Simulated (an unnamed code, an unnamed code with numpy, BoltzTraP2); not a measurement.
# GaAs: Seebeck coefficient, 300 K against p-type doping, fitted and tested on a withheld row

System: GaAs, 2 Ga and 2 As in the cell, space group P6_3mc. Cell as run: a = 3.948, b = 3.948, c = 6.512 Å, angles 90.0, 90.0, 120.0°, 4 atoms. From the study “GaAs: band edges, effective masses and transport”.

Method: DFT LDA, scalar-relativistic, plane waves, PAW (unnamed code). Settings shared by all rows: cutoff 420 eV. Semilocal functionals usually give gaps that are too small, and light masses that are too light along with them. Spin–orbit coupling is left out, which can shift and split bands of the heavier elements.

Boltzmann transport in rigid bands with a constant relaxation time, without phonon drag. Mean of the diagonal.

The table, with one value held back:

| p-type doping (cm⁻³) | Seebeck coefficient, 300 K (μV/K) |
| --- | --- |
| 1.000e17 | 673.3 |
| 1.000e18 | 475.3 |
| 3.000e18 | ? |
| 1.000e19 | 279.7 |
| 3.000e19 | 191.5 |
| 1.000e20 | 108.8 |
| 3.000e20 | 59.1 |
| 1.000e21 | 36.0 |

What Seebeck coefficient, 300 K should the row at p-type doping = 3.000e18 cm⁻³ hold? Fit a suitable law to the other rows.

**Law.** For a non-degenerate semiconductor the Seebeck coefficient moves by (k/e) ln 10 = 198 μV/K for each decade of carriers, a straight line in log10 n. Only rows with |S| over 200 μV/K (a picked bound, near the onset of degeneracy) and past any maximum of |S| are used. In symbols, S = c0 + c1 log10 n, with Seebeck coefficient, 300 K in μV/K.

**Fit.** Least squares on 3 rows: the means are 18 for log10 n and 476.1 for the value; the sums about the means are Sxx = 2 and Sxy = -393.6. So c1 = Sxy/Sxx = -196.8 and c0 = 476.1 − c1 × 18 = 4018.5.

| p-type doping (cm⁻³) | log10 n | computed | fit | computed − fit |
| --- | --- | --- | --- | --- |
| 1.000e17 | 17 | 673.3 | 672.90 | 0.40 |
| 1.000e18 | 18 | 475.3 | 476.10 | -0.80 |
| 1.000e19 | 19 | 279.7 | 279.30 | 0.40 |

The slope is -197 μV/K a decade, 99 % of the non-degenerate 198.

**Prediction.** At p-type doping = 3.000e18 cm⁻³, log10 n = 18.477, so the law predicts 382.23 μV/K. The computed value is 381.2 μV/K, 1.03 below the prediction (0.3 % of it). The row lies between fitted rows, so this is an interpolation.

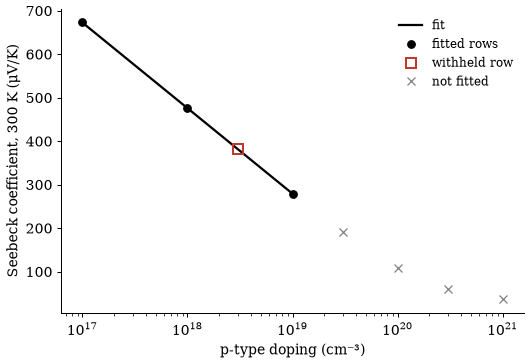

The rows, the fitted law and the withheld row.

Measured cost of this study's runs, whether or not they are used above (unnamed code, LDA, GaAs, 4 atoms, cutoff 420 eV), all on 2 threads of Intel Xeon Platinum 8259CL at 2.50GHz (Skylake/Cascade Lake), shared host:

| run | k-mesh | dense mesh | runs | wall time |
| --- | --- | --- | --- | --- |
| SCF | 6×6×4 | – | 1 | 2.2 s |
| cell relaxation | 12×12×6 | – | 2 | 32 s each |
| SCF | 12×12×6 | – | 1 | 13 s |
| SCF, dense-mesh levels and bands, from a saved state | 12×12×6 | 18×18×10 | 1 | 26 s |
| SCF and states at listed k-points, from a saved state | 12×12×6 | – | 3 | 8.5 to 25 s each |

[Hosts, paths, dates, database ids (printed as entryN), source tags and the programs' standing remarks are cut or masked in the printed files.]
